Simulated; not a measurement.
## Ba3Mn2O8: the g tensor from first principles

Aim: the g tensor that the resonance of Ba3Mn2O8 should show and the anisotropy of its spins, with the hyperfine coupling at the magnetic ion. The results are then compared with published measurements.

Calculated with an electronic-structure code; DFT, PBE+U, plane-wave PAW, PAW set soft_2, collinear spin, scalar-relativistic.

## 1. The starting structure

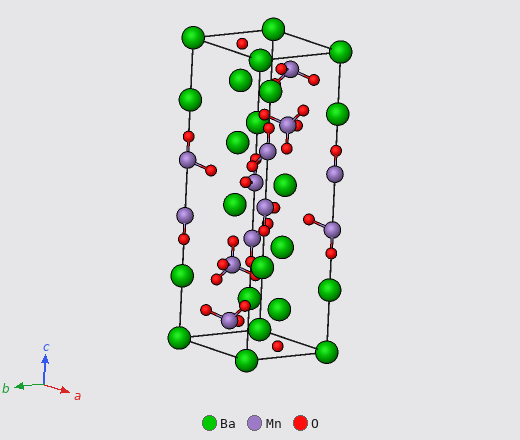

Start, viewed from a free direction; barium green, manganese light purple, oxygen red. This picture shows the conventional cell, with its axes. Some periodic images of atoms are drawn too.

The structure is an entry of the Crystallography Open Database.

The 2 Mn moments of the cell that is run start parallel. In a paramagnet exchange averages the ions' tensors into one line, which the cell's tensor stands for; it tells nothing where the spins pair up instead.

## 2. Ground state and spin-orbit pass

One collinear run gives the spin density, also at the nuclei; a second pass then couples the two spin channels by spin-orbit coupling for several directions of the moment, which gives orbital moments and direction energies. U = 4 eV on Mn is meant to offset the tendency of semilocal functionals to spread the spin.

input.yaml

```yaml
crystal:
  lattice:
    - [2.855364, 1.648545174, 7.1479433333]
    - [-2.855364, 1.648545174, 7.1479433333]
    - [0.0, -3.2970903481, 7.1479433333]
  atoms:
    - { symbol: Ba, position: [0.79308, 0.79308, 0.79308] }
    - { symbol: Ba, position: [0.20692, 0.20692, 0.20692] }
    - { symbol: Ba, position: [0.0, 0.0, 0.0] }
    - { symbol: Mn, position: [0.59292, 0.59292, 0.59292], spin: 2.0 }
    - { symbol: Mn, position: [0.40708, 0.40708, 0.40708], spin: 2.0 }
    - { symbol: O, position: [0.67086, 0.67086, 0.67086] }
    - { symbol: O, position: [0.32914, 0.32914, 0.32914] }
    - { symbol: O, position: [0.27287, 0.75812, 0.27287] }
    - { symbol: O, position: [0.27287, 0.27287, 0.75812] }
    - { symbol: O, position: [0.75812, 0.27287, 0.27287] }
    - { symbol: O, position: [0.72713, 0.24188, 0.72713] }
    - { symbol: O, position: [0.24188, 0.72713, 0.72713] }
    - { symbol: O, position: [0.72713, 0.72713, 0.24188] }
magnetization:
  spin_polarized: true
kpoints:
  mp_grid: { grid: [3, 3, 3] }
scf:
  lower_state_search: "off"
  occupations: { method: fermi_dirac, width: 0.01 }
hamiltonian:
  xc: pbe
  hubbard: [{ species: Mn, l: d, u_eff: 4 }]
output:
  efg:
    contact_densities: true
    quadrupole_moments_barn: { Ba: 0.236, Mn: 0.33, O: -0.02558 }
  forces: true
  eigenstates:
    nscf_kmesh: { grid: [3, 3, 3] }
    top_band: c94
    magnetocrystalline_anisotropy:
      directions: [[1, 0, 0], [0, 1, 0], [0, 0, 1], [1, 1, 0], [1, 0, 1], [0, 1, 1]]
# [... lines on directions and stored grids left out ...]
```

The run is started by

```console
> dft run input.yaml --threads 4 --pin off --max-ram 8192MiB --backend cpu --events-out ev --progress --plain --runs-dir out
```

Numbers of over 12 decimals in the logs are rounded to 6 here.

Output:

```text
[...]
Ba: output.efg is read without spin–orbit coupling, which moves field gradients at and beside such atoms by some per cent and up to a factor of two; PAW files take it under magnetization.noncollinear and magnetization.spin_orbit
Engine: dft, aarch64-unknown-linux-gnu
Pseudopotentials: kind: paw
Pseudopotential: Ba, paw, valence charge 10, recommended cutoff 420 eV (normal), Ba.paw
Pseudopotential: Mn, paw, valence charge 15, recommended cutoff 420 eV (normal), Mn.paw
Pseudopotential: O, paw, valence charge 6, recommended cutoff 420 eV (normal), O.paw
Functional definition: PBE
  parameter kappa = 0.804
  parameter beta = 0.066725
  exchange = pbe_x(kappa = kappa, mu = beta*pi^2/3)
  correlation = pbe_c(beta = beta)
Crystal: 13 atoms, lattice volume = 201.881 Å³
Basis set: ecut = 420 eV, 3947 PW (Γ), exchange–correlation on 108×108×108 points (8 copies of the dense FFT grid, shifted against one another)
Bands: 69, of which v1, the nominal top of the filled ones, is band 54 counted from 1 (53 counted from 0)
Symmetry: 12 space group operations
Space group: R-3m (ITA 166), of the structure as read, at distance tolerance 5.9e-5 Å
Magnetic group: BNS 166.97 (UNI 1327), of the structure as read, at distance tolerance 5.9e-5 Å
k-points: 6 of 27
Non-local potential: Ba, projectors of the file, l = 0: 3, l = 1: 2, l = 2: 2, l = 3: 2
Non-local potential: Mn, projectors of the file, l = 0: 3, l = 1: 2, l = 2: 3, l = 3: 1
Non-local potential: O, projectors of the file, l = 0: 2, l = 1: 2, l = 2: 1
PAW form: soft (Blöchl's): semilocal exchange-correlation on the pseudo side does not see the compensation charge
PAW one-centre angular grid: Ba, 194 points (default); XC on 64 Gauss nodes
PAW one-centre angular grid: Mn, 590 points (default); XC on 64 Gauss nodes
PAW one-centre angular grid: O, 110 points (default); XC on 64 Gauss nodes
Initial density: superposition of atomic densities (chi_scale 0.1, normalization cell, long waves kept (reshape's long-wave potential 0.03 eV rms))
Starting moments: Σ|m| = 4 μB on 2 of 13 sites
Initial wavefunctions: pseudopotential atomic-orbital guess
Functional: x = pbe(κ = 0.804, μ = 0.219515), c = pbe(β = 0.066725)
SCF iter   1: F=—  HF=-30189.637941 eV  |F-HF|=—  |Δ(HF+E_count)|=         —  Δρ=5.84e-2 (↑5.84e-2 ↓3.85e-2)  dr2=1.79e1  dr2_m=5.72e-1  M=4.000 μB ∫|m|=5.005 μB  β_m=1.00  ethr=3.10e-3  ⟨swp⟩=7.4  Hψ=3479  notcnv=0  defer=1
preconditioner: auto → Resta (q_TF=auto, 2.458 Å⁻¹)  ε∞=5.7  [insulator: Δε(μ)=0.606 eV  Ē_g=11.142 eV  σ=0.010 eV  W_gap=1.00  n_scr=52 (ndim 8)  ℏωp=24.2 eV  f_vac=0.000  D(μ)=0.00/eV (n_scr^D=0)  ε∞_Penn≈5.7]
spin=Collinear: Resta preconditioning applied to the charge; magnetization (m = ρ↑ − ρ↓) channel mixes plain (no charge-response kernel on spin).
SCF iter   2: F=—  HF=-30188.833714 eV  |F-HF|=—  |Δ(HF+E_count)|=   8.04e-1  Δρ=3.25e-2 (↑3.08e-2 ↓3.25e-2)  dr2=8.15e0  dr2_m=1.07e-1  M=4.000 μB ∫|m|=5.058 μB  β_m=1.00  ethr=3.10e-3  ⟨swp⟩=3.0  Hψ=1997  notcnv=0  defer=118
SCF iter   3: F=—  HF=-30188.623545 eV  |F-HF|=—  |Δ(HF+E_count)|=   2.10e-1  Δρ=1.48e-2 (↑1.42e-2 ↓1.48e-2)  dr2=2.11e0  dr2_m=3.04e-3  M=4.000 μB ∫|m|=5.087 μB  β_m=1.00  ethr=3.10e-3  ⟨swp⟩=2.8  Hψ=1257  notcnv=0  defer=119
SCF iter   4: F=—  HF=-30188.699539 eV  |F-HF|=—  |Δ(HF+E_count)|=   7.60e-2  Δρ=1.28e-2 (↑1.28e-2 ↓1.27e-2)  dr2=1.28e0  dr2_m=4.08e-3  M=4.000 μB ∫|m|=5.074 μB  β_m=0.30  ethr=1.95e-3  ⟨swp⟩=3.4  Hψ=1411  notcnv=0  defer=119
SCF iter   5: F=—  HF=-30188.683912 eV  |F-HF|=—  |Δ(HF+E_count)|=   1.56e-2  Δρ=4.66e-3 (↑4.66e-3 ↓3.41e-3)  dr2=1.18e-1  dr2_m=2.48e-3  M=4.000 μB ∫|m|=5.008 μB  β_m=0.30  ethr=1.19e-3  ⟨swp⟩=3.1  Hψ=1488  notcnv=0  defer=119
SCF iter   6: F=—  HF=-30188.772266 eV  |F-HF|=—  |Δ(HF+E_count)|=   8.84e-2  Δρ=2.54e-3 (↑2.15e-3 ↓2.54e-3)  dr2=1.70e-2  dr2_m=4.28e-3  M=4.000 μB ∫|m|=4.968 μB  β_m=0.30  ethr=1.09e-4  ⟨swp⟩=2.5  Hψ=1386  notcnv=0  defer=119
SCF iter   7: F=—  HF=-30188.833295 eV  |F-HF|=—  |Δ(HF+E_count)|=   6.10e-2  Δρ=4.22e-3 (↑4.22e-3 ↓1.44e-3)  dr2=5.66e-2  dr2_m=5.29e-3  M=4.000 μB ∫|m|=4.924 μB  β_m=0.30  ethr=1.57e-5  ⟨swp⟩=3.4  Hψ=1602  notcnv=0  defer=119
SCF iter   8: F=—  HF=-30188.856548 eV  |F-HF|=—  |Δ(HF+E_count)|=   2.33e-2  Δρ=2.73e-3 (↑8.22e-4 ↓2.73e-3)  dr2=1.04e-2  dr2_m=5.01e-3  M=4.000 μB ∫|m|=4.896 μB  β_m=0.30  ethr=1.57e-5  ⟨swp⟩=3.3  Hψ=1489  notcnv=0  defer=119
SCF iter   9: F=—  HF=-30188.869044 eV  |F-HF|=—  |Δ(HF+E_count)|=   1.25e-2  Δρ=1.83e-3 (↑1.83e-3 ↓1.49e-3)  dr2=4.11e-4  dr2_m=5.02e-3  M=4.000 μB ∫|m|=4.864 μB  β_m=0.30  ethr=9.62e-6  ⟨swp⟩=3.5  Hψ=1095  notcnv=0  defer=119
SCF iter  10: F=—  HF=-30188.877484 eV  |F-HF|=—  |Δ(HF+E_count)|=   8.44e-3  Δρ=1.67e-3 (↑1.67e-3 ↓1.53e-3)  dr2=1.00e-4  dr2_m=4.71e-3  M=4.000 μB ∫|m|=4.838 μB  β_m=0.30  ethr=3.81e-7  ⟨swp⟩=2.5  Hψ=1435  notcnv=0  defer=119
[...]
SCF iter  15: F=—  HF=-30188.891242 eV  |F-HF|=—  |Δ(HF+E_count)|=   1.17e-3  Δρ=1.24e-3 (↑9.95e-4 ↓1.24e-3)  dr2=1.38e-4  dr2_m=2.30e-3  M=4.000 μB ∫|m|=4.744 μB  β_m=0.30  ethr=5.03e-9  ⟨swp⟩=2.8  Hψ=1638  notcnv=0  defer=119
Mixer restart at iter 15: flushing history
spin-set hold released at iteration 15 (site moments' squared step at or under half its running peak, from the soft ceiling on): the magnetisation degrees of freedom join the quasi-Newton model from the next iteration; the mixer history was flushed
SCF iter  16: F=—  HF=-30188.892083 eV  |F-HF|=—  |Δ(HF+E_count)|=   8.41e-4  Δρ=1.10e-3 (↑1.10e-3 ↓9.37e-4)  dr2=4.59e-5  dr2_m=1.92e-3  M=4.000 μB ∫|m|=4.731 μB  β_m=0.65  ethr=5.03e-9  ⟨swp⟩=2.6  Hψ=1706  notcnv=0  defer=119
SCF iter  17: F=—  HF=-30188.893957 eV  |F-HF|=—  |Δ(HF+E_count)|=   1.87e-3  Δρ=1.25e-3 (↑2.59e-4 ↓1.25e-3)  dr2=2.11e-3  dr2_m=1.02e-3  M=4.000 μB ∫|m|=4.699 μB  β_m=0.34  ethr=5.03e-9  ⟨swp⟩=3.2  Hψ=1919  notcnv=0  defer=119
SCF iter  18: F=—  HF=-30188.894637 eV  |F-HF|=—  |Δ(HF+E_count)|=   6.80e-4  Δρ=4.56e-4 (↑4.40e-4 ↓4.56e-4)  dr2=1.82e-5  dr2_m=3.66e-4  M=4.000 μB ∫|m|=4.667 μB  β_m=0.72  ethr=5.03e-9  ⟨swp⟩=3.3  Hψ=1948  notcnv=0  defer=119
SCF iter  19: F=—  HF=-30188.895048 eV  |F-HF|=—  |Δ(HF+E_count)|=   4.12e-4  Δρ=1.50e-4 (↑1.32e-4 ↓1.50e-4)  dr2=1.74e-4  dr2_m=1.52e-6  M=4.000 μB ∫|m|=4.626 μB  β_m=0.61  ethr=5.03e-9  ⟨swp⟩=3.0  Hψ=2012  notcnv=0  defer=119
SCF iter  20: F=—  HF=-30188.895033 eV  |F-HF|=—  |Δ(HF+E_count)|=   1.50e-5  Δρ=4.91e-5 (↑4.91e-5 ↓4.76e-5)  dr2=1.43e-5  dr2_m=1.33e-6  M=4.000 μB ∫|m|=4.627 μB  β_m=0.74  ethr=5.03e-9  ⟨swp⟩=3.0  Hψ=1429  notcnv=0  defer=119
SCF iter  21: F=—  HF=-30188.895037 eV  |F-HF|=—  |Δ(HF+E_count)|=   3.24e-6  Δρ=1.41e-5 (↑1.41e-5 ↓1.30e-5)  dr2=4.44e-7  dr2_m=1.93e-7  M=4.000 μB ∫|m|=4.629 μB  β_m=0.87  ethr=5.03e-9  ⟨swp⟩=2.2  Hψ=1396  notcnv=0  defer=112
SCF iter  22: F=—  HF=-30188.895037 eV  |F-HF|=—  |Δ(HF+E_count)|=   7.33e-7  Δρ=8.93e-6 (↑8.93e-6 ↓6.06e-6)  dr2=4.37e-7  dr2_m=1.08e-8  M=4.000 μB ∫|m|=4.629 μB  β_m=0.93  ethr=4.11e-10  ⟨swp⟩=2.1  Hψ=1357  notcnv=0  defer=112
SCF iter  23: F=-30188.895037 eV  HF=-30188.895037 eV  |F-HF|=1.85e-8  |Δ(HF+E_count)|=   1.87e-8  Δρ=2.10e-6 (↑2.10e-6 ↓1.64e-6)  dr2=2.23e-8  dr2_m=6.34e-10  M=4.000 μB ∫|m|=4.629 μB  ethr=9.26e-11  ⟨swp⟩=17.1  Hψ=7047  notcnv=0
SCF 1 converged in 23 iterations: F = -30188.895037 eV  dr2 = 2.23e-8
  greatest PAW one-centre occupation: 1.000 electrons in one spin orbital (limit 2), on the Mn atom at site 4 (counted from 0), in its partial waves of l = 0
NSCF: frozen V_eff on 6 k-points
Magnetocrystalline anisotropy: 0 of 6 k-points coupled
Magnetocrystalline anisotropy: 6 of 6 k-points coupled
SCF converged after 23 iterations
Magnetization: 4.0000 μB (56.0000 up, 52.0000 down)
Absolute magnetization: 4.6662 μB (∫|ρ↑−ρ↓|, with the PAW one-centre terms)
Spin contamination: 0.1012 ħ² per cell (⟨S²⟩ above its minimum at these occupations)
Per-site moments (μB) at R_I (Å): [(0.00262225, 1.081107), (0.00262225, 1.081107), (0.00586091, 1.137026), (1.563905, 0.689424), (1.563905, 0.689424), (0.00526244, 0.689424), (0.00526244, 0.689424), (0.011941, 0.703489), (0.011941, 0.703489), (0.011941, 0.703489), (0.011941, 0.703489), (0.011941, 0.703489), (0.011941, 0.703489)]
Free energy (F): -30188.895037 eV
Harris-Foulkes:  -30188.895037 eV  (|F-HF|=1.85e-8)
Internal energy: -30188.895037 eV  (E = F + TS)
E sigma→0 (E₀):  -30188.895037 eV
Fermi energy:    9.127321 eV
[...]
--- Forces (eV/Å), atoms counted from 1 ---
  atom   1  Ba     0.00000000     0.00000000    -0.02031699
  atom   2  Ba    -0.00000000    -0.00000000     0.02031699
  atom   3  Ba    -0.00000000    -0.00000000    -0.00000000
  atom   4  Mn    -0.00000000     0.00000000    -0.24074629
  atom   5  Mn     0.00000000    -0.00000000     0.24074629
  atom   6  O     -0.00000000    -0.00000000     0.53746351
  atom   7  O      0.00000000     0.00000000    -0.53746351
  atom   8  O     -0.18813257     0.10861839     0.05918883
  atom   9  O     -0.00000000    -0.21723678     0.05918883
  atom  10  O      0.18813257     0.10861839     0.05918883
  atom  11  O      0.18813257    -0.10861839    -0.05918883
  atom  12  O     -0.18813257    -0.10861839    -0.05918883
  atom  13  O      0.00000000     0.21723678    -0.05918883
  max |Σ_I F_I| component: 1.32e-16 eV/Å
--- PAW observables at the nuclei: V_zz in 10²¹ V/m², potentials from the cell's mean, atoms counted from 1 ---
  atom   1  Ba V_zz =    -3.738152   η = 0.0000   by run symmetry: allowed   C_q = -21.3316 MHz
            electrostatic potential = -9624.227429 V   contact ρ = 2065455.432180 e/Å³   contact ρ_s (e/Å³): all electrons +0.354259, valence +0.357434
  atom   2  Ba V_zz =    -3.738152   η = 0.0000   by run symmetry: allowed   C_q = -21.3316 MHz
            electrostatic potential = -9624.227429 V   contact ρ = 2065455.432180 e/Å³   contact ρ_s (e/Å³): all electrons +0.354259, valence +0.357434
  atom   3  Ba V_zz =   -19.213312   η = 0.0000   by run symmetry: allowed   C_q = -109.6399 MHz
            electrostatic potential = -9624.370787 V   contact ρ = 2065453.587913 e/Å³   contact ρ_s (e/Å³): all electrons +0.878351, valence +0.867281
  atom   4  Mn V_zz =    +0.715359   η = 0.0000   by run symmetry: allowed   C_q = +5.7081 MHz
            electrostatic potential = -3027.941896 V   contact ρ = 87815.295313 e/Å³   contact ρ_s (e/Å³): all electrons -1.355736, valence +2.856637
  atom   5  Mn V_zz =    +0.715359   η = 0.0000   by run symmetry: allowed   C_q = +5.7081 MHz
            electrostatic potential = -3027.941896 V   contact ρ = 87815.295313 e/Å³   contact ρ_s (e/Å³): all electrons -1.355736, valence +2.856637
[...]
atom  13  O  V_zz =    +7.291675   η = 0.1871   by run symmetry: allowed   C_q = -4.5101 MHz
            electrostatic potential = -624.903744 V   contact ρ = 2158.843661 e/Å³   contact ρ_s (e/Å³): all electrons +0.032875, valence +0.056536
--- Band table (eV; the first three rows and the last of 12) ---
[...]
Occupation matrices written to <dir>
```

It took 69 s on 4 threads of Arm Neoverse V2, shared host; peak memory 1 GiB; 4.4 min of CPU time.

The cell carries 4.00 μB, S = 1 on each ion. Mn (atom 5) has 4 O at 1.67 to 1.71 Å round it and 1.56 μB in its sphere.

From the anisotropy table, summed over the spheres:

| direction | energy (meV) | orbital moment (μB) | on atom 5 (μB) |
| --- | --- | --- | --- |
| [1 0 0] | 0.0000 | -0.0445 | -0.0253 |
| [0 1 0] | 0.0000 | -0.0445 | -0.0253 |
| [0 0 1] | 0.1035 | -0.0411 | -0.0258 |
| [1 1 0] | 0.0000 | -0.0445 | -0.0253 |
| [1 0 1] | 0.0517 | -0.0428 | -0.0255 |
| [0 1 1] | 0.0517 | -0.0428 | -0.0255 |

With g(n) = 2.0023 + L(n)/S, L and S summed over the cell's ions (S = 2), fitted to a symmetric tensor and averaged over the point group, the principal values are:

| g | axis x | axis y | axis z |
| --- | --- | --- | --- |
| 1.9801 | 0.00 | 1.00 | 0.00 |
| 1.9801 | 1.00 | 0.00 | 0.00 |
| 1.9818 | 0.00 | 0.00 | 1.00 |

One ion alone (atom 5, its own sphere) gives 1.977 (mean; the three values lie within 0.002). The cell's tensor adds the ligands' share.

The direction energies per ion, fitted to a tensor and divided by S(S − 1/2), give D = +0.835 cm⁻¹ (+25 GHz).

Isotropic hyperfine couplings from the spin density at the nuclei:

| atom | nucleus | atoms with this value | A_iso (MHz) |
| --- | --- | --- | --- |
| 4 | ⁵⁵Mn | 2 | -110.9 |
| 3 | ¹³⁷Ba | 1 | 32.5 |
| 1 | ¹³⁷Ba | 2 | 13.1 |
| 8 | ¹⁷O | 6 | -1.5 |
| 6 | ¹⁷O | 2 | -0.4 |

The ion's own value rests on core polarisation and comes out too small in this program at this level.

## 3. The ladder

No level is known beforehand to be right for these quantities, so the functional, U, numerical settings, the datasets and the positions are varied. All functionals run on PAW datasets made for PBE.

Times are on 4 threads of Arm Neoverse V2, shared host.

| run | mesh | time | moment (μB) | g₁ | g₂ | g₃ | D (MHz) | A_iso ⁵⁵Mn (MHz) | A_iso ¹³⁷Ba (MHz) |
| --- | --- | --- | --- | --- | --- | --- | --- | --- | --- |
| PBE+U Mn 4 eV | 3×3×3 | 69 s | 2.00 | 1.9801 | 1.9801 | 1.9818 | 25020 | -110.9 | 32.5 |
| PBE | 3×3×3 | 66 s | 2.00 | 1.9751 | 1.9751 | 1.9757 | 26589 | -106.5 | 42.8 |
| LDA | 3×3×3 | 22 s | 2.00 | 1.9685 | 1.9686 | 1.9688 | 33623 | -108.1 | 48.1 |
| PBE+U Mn 2 eV | 3×3×3 | 67 s | 2.00 | 1.9774 | 1.9774 | 1.9785 | 23218 | -108.4 | 38.0 |
| PBE+U Mn 6 eV | 3×3×3 | 67 s | 2.00 | 1.9822 | 1.9822 | 1.9850 | 34040 | -114.2 | 24.8 |
| r2SCAN | 3×3×3 | 44 s | 2.00 | 1.9831 | 1.9831 | 1.9842 | 15202 | -82.7 | 34.7 |
| PBE+U Mn 4 eV, relaxed positions | 3×3×3 | 68 s | 2.00 | 1.9800 | 1.9800 | 1.9819 | 24675 | -111.0 | 30.8 |
| PBE+U Mn 4 eV, coarser mesh | 2×2×2 | 64 s | 2.00 | 1.9797 | 1.9797 | 1.9815 | 26899 | -108.7 | 28.2 |
| PBE+U Mn 4 eV, finer mesh | 5×5×5 | 97 s | 2.00 | 1.9800 | 1.9800 | 1.9818 | 24913 | -110.8 | 32.6 |
| PBE+U Mn 4 eV, 50 % more empty bands | 3×3×3 | 72 s | 2.00 | 1.9799 | 1.9799 | 1.9816 | 24922 | -110.9 | 32.5 |
| PBE+U Mn 4 eV, cutoff 750 eV | 3×3×3 | 84 s | 2.00 | 1.9800 | 1.9801 | 1.9818 | 25018 | -110.9 | 32.5 |
| PBE+U Mn 4 eV, cutoff 350 eV | 3×3×3 | 66 s | 2.00 | 1.9801 | 1.9801 | 1.9818 | 24871 | -110.7 | 32.4 |
| PBE+U Mn 4 eV, smearing 0.05 eV | 3×3×3 | 68 s | 2.00 | 1.9801 | 1.9801 | 1.9818 | 25020 | -110.9 | 32.5 |
| PBEsol+U Mn 4 eV | 3×3×3 | 68 s | 2.00 | 1.9781 | 1.9781 | 1.9798 | 26513 | -119.0 | 34.8 |
| PBE+U Mn 4 eV, JTH datasets | 3×3×3 | 66 s | 2.00 | 1.9783 | 1.9783 | 1.9792 | 25332 | -107.9 | 33.5 |
| HSE06 | 2×2×2 | 48 s | 2.00 | - | - | - | - | -128.1 | 27.8 |

(Part 1 of 2 ends here.)

[Logs are printed without paths, hosts, clocks, repeated set-up lines and the standing remarks that a program may print on its own settings, such as how far it seeks lower states.]

[Hosts, paths, dates, database ids (printed as entryN), source tags and the programs' standing remarks are cut or masked in the printed files.]

[A later check with an all-electron program, on Mn²⁺ in one crystal, gave about the same coupling, so for Mn the shortfall against experiment is probably not the program's treatment of the core; other ions were not checked so.]
